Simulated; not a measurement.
# InH3+ (doublet): one geometry, many settings at a displaced geometry (v1)

Aim: run InH3+ (doublet) at one geometry under a spread of methods and options, and see what each costs and gives.

Method: the settings change from run to run; program: unnamed code, Gaussian basis.

18 further runs of the same task are left out: 6 for a known fault of the program, 4 that didn't finish, 8 set aside as unsound or not needed.

## (1) The geometry

The geometry is a PBE0/def2-TZVP stationary point (not a proven minimum) with its atoms shifted at random (size 0.040 Å). No spin-orbit coupling is included. Elements past krypton take def2 core potentials.

4 atoms, charge 1, spin multiplicity 2.

Atoms are counted from 1 here; the program's logs count them from 0.

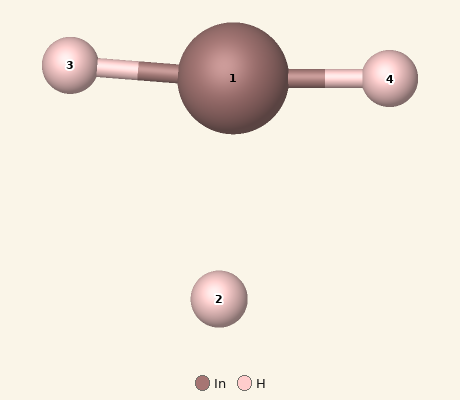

The geometry (indium brown, hydrogen pink); atoms are numbered from 1 in the order of the file.

## (2) NEVPT2(1,10)/def2-SVP

Contents of in.yaml:

```yaml
crystal:
  periodic: [false, false, false]
  atoms:
    - {symbol: In, position_ang: [0.000080, -0.018853, 0.001313]}
    - {symbol: H, position_ang: [-0.000753, 2.316843, -0.078828]}
    - {symbol: H, position_ang: [0.047211, -0.101186, -1.716235]}
    - {symbol: H, position_ang: [-0.055566, -0.068046, 1.645471]}
basis:
  gaussian: {orbitals: def2-SVP}
total_charge: 1
magnetization: {spin_polarized: false, initial_magnetization: 1}
hamiltonian: {pseudopotentials: {relativity: none}}
correlation: {method: sc_nevpt2, electrons: outside_noble_gas, active_space: {window: {electrons: 1, orbitals: 10}}}
accuracy: high
```

Launch:

```
dft run in.yaml --threads 1 --pin off --events-out ev --progress --plain --max-ram 2393MiB
```

Standard output:

```text
Functional definition: HF
  name "HF"
  cite "Fock, Z. Phys. 61, 126 (1930) doi:10.1007/BF01340294"
  parent pbe
  exchange = exact_x
  correlation = 0
965 factors; integrals over basis functions are off by at most 3.1e-9 eV
mean field evaluation 1: about -5185.2376 eV, gradient 8.2e0 eV
mean field evaluation 2: about -5185.2439 eV, gradient 8.1e0 eV
mean field evaluation 4: about -5186.1476 eV, gradient 4.6e-1 eV
mean field evaluation 8: about -5186.1481 eV, gradient 3.0e-4 eV
mean field -5186.14813563 eV, -190.5874286871 hartree, gradient 1.5e-8 eV, S^2 0.750000; 0 other end points of the search recorded, 0 dependent functions left out
reference -5186.14813563 eV, -190.5874286871 hartree; 12, 11 occupied and 29, 30 virtual orbitals, 965 factors
state -5186.14813563 eV, -190.5874286871 hartree
state -5186.14813563 eV, -190.5874286871 hartree; corrected -5187.33889694 eV, -190.6311883580 hartree
WARN: 9 active orbitals are nearly empty or full. The corrections depend on them more than the energy does, and are more stable in an active space without them
Total energy: -5187.33889694 eV, -190.6311883580 hartree
```

It took 1.2 s on 1 thread of Intel Xeon 6975P-C, shared host.

From the report: 10 determinants; active occupations 1.00, 0.00, 0.00, 0.00, 0.00, 0.00, 0.00, 0.00, 0.00, 0.00. The report marks this result as in doubt.

## (3) HF/def2-SVP

Contents of in.yaml:

```yaml
crystal:
  periodic: [false, false, false]
  atoms:
    - {symbol: In, position_ang: [0.000080, -0.018853, 0.001313]}
    - {symbol: H, position_ang: [-0.000753, 2.316843, -0.078828]}
    - {symbol: H, position_ang: [0.047211, -0.101186, -1.716235]}
    - {symbol: H, position_ang: [-0.055566, -0.068046, 1.645471]}
basis:
  gaussian: {orbitals: def2-SVP}
total_charge: 1
magnetization: {spin_polarized: true, initial_magnetization: 1}
hamiltonian: {xc: hf}
accuracy: high
output: {forces: true, orbitals: {seedname: orbitals}}
```

Same command.

Standard output:

```text
Functional definition: HF
  name "HF"
  cite "Fock, Z. Phys. 61, 126 (1930) doi:10.1007/BF01340294"
  parent pbe
  exchange = exact_x
  correlation = 0
965 factors; integrals over basis functions are off by at most 3.1e-9 eV
mean field evaluation 1: about -5185.3125 eV, gradient 6.8e0 eV
mean field evaluation 2: about -5185.3188 eV, gradient 6.8e0 eV
mean field evaluation 4: about -5186.1518 eV, gradient 5.6e-1 eV
mean field evaluation 8: about -5186.1585 eV, gradient 1.5e-3 eV
mean field -5186.15847834 eV, -190.5878087747 hartree, gradient 3.7e-8 eV, S^2 0.751866; 0 other end points of the search recorded, 0 dependent functions left out
the calculation of the forces begins
reference -5186.15847834 eV, -190.5878087747 hartree; 12, 11 occupied and 29, 30 virtual orbitals, 965 factors
Total energy: -5186.15847834 eV, -190.5878087747 hartree
Atom 0 at     0.000080    -0.018853     0.001313 Å, force     0.018338    -0.240939    -1.132918 eV/Å
Atom 1 at    -0.000753     2.316843    -0.078828 Å, force     0.000310     0.284562    -0.004316 eV/Å
Atom 2 at     0.047211    -0.101186    -1.716235 Å, force    -0.009595    -0.002259     0.630979 eV/Å
Atom 3 at    -0.055566    -0.068046     1.645471 Å, force    -0.009053    -0.041364     0.506255 eV/Å
Dipole moment:     0.002278     0.146484     0.005984 e Å
```

It took 0.78 s on 1 thread of Intel Xeon 6975P-C, shared host.

From the report: ⟨S²⟩ of the determinant 0.752 (pure doublet: 0.75).

## (4) CISD/def2-TZVP

Contents of in.yaml:

```yaml
crystal:
  periodic: [false, false, false]
  atoms:
    - {symbol: In, position_ang: [0.000080, -0.018853, 0.001313]}
    - {symbol: H, position_ang: [-0.000753, 2.316843, -0.078828]}
    - {symbol: H, position_ang: [0.047211, -0.101186, -1.716235]}
    - {symbol: H, position_ang: [-0.055566, -0.068046, 1.645471]}
basis:
  gaussian: {orbitals: def2-TZVP}
total_charge: 1
magnetization: {spin_polarized: false, initial_magnetization: 1}
correlation: {active_space: {ras: {orbitals: [2, 1, 56], electrons: 5, max_holes: 2, max_particles: 2}, fixed_orbitals: true}}
output: {forces: true}
```

Launched as before.

Standard output:

```text
Functional definition: HF
  name "HF"
  cite "Fock, Z. Phys. 61, 126 (1930) doi:10.1007/BF01340294"
  parent pbe
  exchange = exact_x
  correlation = 0
639 factors; integrals over basis functions are off by at most 1.2e-3 eV
mean field evaluation 1: about -5185.4229 eV, gradient 9.4e0 eV
mean field evaluation 2: about -5185.4236 eV, gradient 9.4e0 eV
mean field evaluation 4: about -5186.3917 eV, gradient 9.3e-1 eV
mean field evaluation 8: about -5186.3950 eV, gradient 2.9e-4 eV
mean field -5186.39504770 eV, -190.5965025382 hartree, gradient 1.7e-6 eV, S^2 0.750000; 0 other end points of the search recorded, 0 dependent functions left out
reference -5186.39504770 eV, -190.5965025382 hartree; 12, 11 occupied and 56, 57 virtual orbitals, 639 factors
state -5188.25572432 eV, -190.6648811426 hartree
the calculation of the forces begins
Total energy: -5188.25572432 eV, -190.6648811426 hartree
Atom 0 at     0.000080    -0.018853     0.001313 Å, force     0.021998    -0.102576    -1.137457 eV/Å
Atom 1 at    -0.000753     2.316843    -0.078828 Å, force     0.000385     0.158022    -0.003381 eV/Å
Atom 2 at     0.047211    -0.101186    -1.716235 Å, force    -0.003738    -0.008080     0.381545 eV/Å
Atom 3 at    -0.055566    -0.068046     1.645471 Å, force    -0.018645    -0.047366     0.759293 eV/Å
Dipole moment:     0.001904     0.158329     0.001812 e Å
```

Wall time 10 s (1 thread of Intel Xeon 6975P-C, shared host); peak memory 0.67 GiB.

From the report: 34,947 determinants.

## (5) CCSDT(Q) on UHF/def2-SVPD

Contents of in.yaml:

```yaml
crystal:
  periodic: [false, false, false]
  atoms:
    - {symbol: In, position_ang: [0.000080, -0.018853, 0.001313]}
    - {symbol: H, position_ang: [-0.000753, 2.316843, -0.078828]}
    - {symbol: H, position_ang: [0.047211, -0.101186, -1.716235]}
    - {symbol: H, position_ang: [-0.055566, -0.068046, 1.645471]}
basis:
  gaussian: {orbitals: def2-SVPD}
total_charge: 1
magnetization: {spin_polarized: true, initial_magnetization: 1}
correlation: {method: ccsdt_q, electrons: outside_noble_gas, diis_vectors: 2}
scf: {omitted_lower_state_checks: [cluster_reference]}
output: {forces: true}
```

Same command.

Standard output:

```text
Functional definition: HF
  name "HF"
  cite "Fock, Z. Phys. 61, 126 (1930) doi:10.1007/BF01340294"
  parent pbe
  exchange = exact_x
  correlation = 0
these checks for a lower state are left out or cut short: cluster_reference
1146 factors; integrals over basis functions are off by at most 2.0e-7 eV
mean field evaluation 1: about -5185.3295 eV, gradient 6.8e0 eV
mean field evaluation 2: about -5185.3357 eV, gradient 6.8e0 eV
mean field evaluation 4: about -5186.1812 eV, gradient 5.6e-1 eV
mean field evaluation 8: about -5186.1886 eV, gradient 9.6e-2 eV
mean field -5186.18890402 eV, -190.5889268975 hartree, gradient 1.1e-6 eV, S^2 0.751988; 0 other end points of the search recorded, 0 dependent functions left out
9 core orbitals not correlated: weight in the atoms' cores, before any rotation towards them, 0.992 or more for the frozen orbitals, at most 0.005 for the correlated occupied ones
reference -5186.18890402 eV, -190.5889268975 hartree; 3, 2 occupied and 44, 45 virtual orbitals, 1146 factors
second order -1.34544438 eV of doubles, -0.00000000 eV of singles
cycle   1  -1.65476182 eV  change   -3.1e-1 eV  update   5.0e-2
cycle   2  -1.82317836 eV  change   -1.7e-1 eV  update   2.2e-2
cycle   3  -1.83609701 eV  change   -1.3e-2 eV  update   7.8e-3
cycle   4  -1.84146222 eV  change   -5.4e-3 eV  update   3.7e-3
cycle   5  -1.84250893 eV  change   -1.0e-3 eV  update   1.8e-3
cycle   6  -1.84240790 eV  change    1.0e-4 eV  update   9.8e-4
cycle   7  -1.84196366 eV  change    4.4e-4 eV  update   5.9e-4
cycle   8  -1.84180793 eV  change    1.6e-4 eV  update   2.9e-4
cycle   9  -1.84168566 eV  change    1.2e-4 eV  update   1.6e-4
cycle  10  -1.84164341 eV  change    4.2e-5 eV  update   8.1e-5
cycle  11  -1.84162019 eV  change    2.3e-5 eV  update   4.8e-5
cycle  12  -1.84160137 eV  change    1.9e-5 eV  update   3.4e-5
cycle  13  -1.84158319 eV  change    1.8e-5 eV  update   2.2e-5
cycle  14  -1.84157637 eV  change    6.8e-6 eV  update   1.3e-5
cycle  15  -1.84157187 eV  change    4.5e-6 eV  update   7.8e-6
cycle  16  -1.84157184 eV  change    3.6e-8 eV  update   4.2e-6
cycle  17  -1.84157276 eV  change   -9.3e-7 eV  update   2.5e-6
cycle  18  -1.84157395 eV  change   -1.2e-6 eV  update   1.6e-6
cycle  19  -1.84157462 eV  change   -6.7e-7 eV  update   1.1e-6
cycle  20  -1.84157507 eV  change   -4.5e-7 eV  update   7.7e-7
cycle  21  -1.84157533 eV  change   -2.6e-7 eV  update   5.4e-7
perturbative correction -0.00054060 eV, -0.0000198666 hartree
the calculation of the forces begins
mean field evaluation 16: about -5186.1889 eV, gradient 1.1e-6 eV
Total energy: -5188.03101994 eV, -190.6566234092 hartree
Atom 0 at     0.000080    -0.018853     0.001313 Å, force     0.020866    -0.128083    -1.092419 eV/Å
Atom 1 at    -0.000753     2.316843    -0.078828 Å, force     0.000402     0.180616    -0.005416 eV/Å
Atom 2 at     0.047211    -0.101186    -1.716235 Å, force    -0.000466    -0.007519     0.269046 eV/Å
Atom 3 at    -0.055566    -0.068046     1.645471 Å, force    -0.020802    -0.045015     0.828789 eV/Å
Dipole moment:     0.001940     0.159646     0.000875 e Å
Checks for a lower state left out: cluster_reference
```

Run time: 52 s. Hardware: 1 thread of Intel Xeon 6975P-C, shared host; peak memory 1.4 GiB.

From the report: ⟨S²⟩ of the determinant 0.752 (pure doublet: 0.75); correlation -1.8421 eV; T1 0.014; largest double amplitude 0.06.

## (6) All runs side by side

Where basis and cores are those of an earlier FCI/def2-SVP run (-5187.9247 eV), and the state is the same kind, the miss against it is given. † marks a result that the program doubts.

| level | correlated | functions | energy (eV) | from FCI (meV) | time |
| --- | --- | --- | --- | --- | --- |
| NEVPT2(1,10)/def2-SVP † | outside noble gas | 41 | -5187.3389 |  | 1.2 s |
| HF/def2-SVP |  | 41 | -5186.1585 | 1766.2 | 0.78 s |
| CISD/def2-TZVP | outside noble gas | 68 | -5188.2557 |  | 10 s |
| CCSDT(Q) on UHF/def2-SVPD | outside noble gas | 56 | -5188.0310 |  | 52 s |

## (7) Results

| quantity | value |
| --- | --- |
| runs | 4 |
| quickest | HF/def2-SVP, 0.78 s |
| slowest | CCSDT(Q) on UHF/def2-SVPD, 52 s |

What this shows: Total energies in different bases, with other cores or another treatment of relativity can't be set against each other. CCSDT(Q) on UHF/def2-SVPD took 67 times as long as HF/def2-SVP; the jobs differ in more than the method. Hartree-Fock, CASSCF and CASCI lack dynamic correlation by design.
